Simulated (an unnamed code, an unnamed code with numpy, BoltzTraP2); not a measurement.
# Ga2O3: Seebeck coefficient, 300 K against p-type doping, fitted and tested on a withheld row

System: Ga2O3, 4 Ga and 6 O in the cell, space group R-3c. Cell as run: a = 5.332, b = 5.332, c = 5.332 Å, angles 55.9, 55.9, 55.9°, 10 atoms. From the study “Band extrema and thermoelectric coefficients of Ga2O3”.

Method: DFT PBEsol, scalar-relativistic, plane waves, PAW (unnamed code). Settings shared by all rows: cutoff 420 eV, Gaussian occupations. Semilocal functionals usually give gaps that are too small, and light masses that are too light along with them. Spin–orbit coupling is left out, which can shift and split bands of the heavier elements.

Boltzmann transport in rigid bands with a constant relaxation time, without phonon drag. Mean of the diagonal.

The table, with one value held back:

| p-type doping (cm⁻³) | Seebeck coefficient, 300 K (μV/K) |
| --- | --- |
| 1.000e17 | 925.2 |
| 1.000e18 | 726.8 |
| 3.000e18 | 632.2 |
| 1.000e19 | 528.6 |
| 3.000e19 | 434.3 |
| 1.000e20 | 331.9 |
| 3.000e20 | ? |
| 1.000e21 | 148.6 |

**Question.** Choose a law, fit it, and give the withheld Seebeck coefficient, 300 K (p-type doping = 3.000e20 cm⁻³).

**Law.** For a non-degenerate semiconductor the Seebeck coefficient moves by (k/e) ln 10 = 198 μV/K for each decade of carriers, a straight line in log10 n. Only rows with |S| over 200 μV/K (a picked bound, near the onset of degeneracy) and past any maximum of |S| are used. In symbols, S = c0 + c1 log10 n, with Seebeck coefficient, 300 K in μV/K.

**Fit.** Least squares on 6 rows: the means are 18.659 for log10 n and 596.5 for the value; the sums about the means are Sxx = 5.80337 and Sxy = -1148.34. So c1 = Sxy/Sxx = -197.875 and c0 = 596.5 − c1 × 18.659 = 4288.64.

```
p-type doping (cm⁻³)  log10 n  computed     fit  computed − fit
            1.000e17       17     925.2  924.77            0.43
            1.000e18       18     726.8  726.89           -0.09
            3.000e18   18.477     632.2  632.50           -0.30
            1.000e19       19     528.6  529.02           -0.42
            3.000e19   19.477     434.3  434.63           -0.33
            1.000e20       20     331.9  331.14            0.76
```

The slope is -198 μV/K a decade, 100 % of the non-degenerate 198.

**Prediction.** At p-type doping = 3.000e20 cm⁻³, log10 n = 20.477, so the law predicts 236.75 μV/K. The computed value is 240.9 μV/K, 4.15 above the prediction (1.8 % of it). The row lies beyond the fitted rows, so this is an extrapolation. The miss is 9.5 times the rms residual of the fit, 0.44.

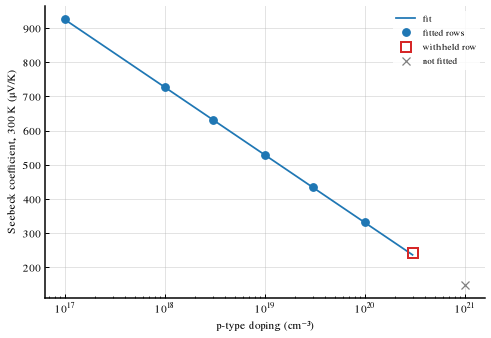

The rows, the fitted law and the withheld row.

Measured cost of this study's runs, whether or not they are used above (unnamed code, PBEsol, Ga2O3, 10 atoms, k-mesh 6×6×6, cutoff 420 eV), all on 4 threads of Intel Xeon at 2.50GHz (Skylake/Cascade Lake), shared host:

| run | dense mesh | runs | wall time |
| --- | --- | --- | --- |
| SCF | – | 1 | 5.4 s |
| relaxation of atoms | – | 1 | 23 s |
| SCF, dense-mesh levels and bands, from a saved state | 12×12×12 | 1 | 27 s |
| SCF and states at listed k-points, from a saved state | – | 2 | 7.5 to 22 s each |

Each time is that of one step. Some steps read the files of earlier runs, which need not all be listed here.

[Launcher and loader lines and one remark on files are left out of these logs.]

[Logs are printed without paths, hosts, clocks, repeated set-up lines and the standing remarks that a program may print on its own settings, such as how far it seeks lower states.]

[Hosts, paths, dates, database ids (printed as entryN), source tags and the programs' standing remarks are cut or masked in the printed files.]
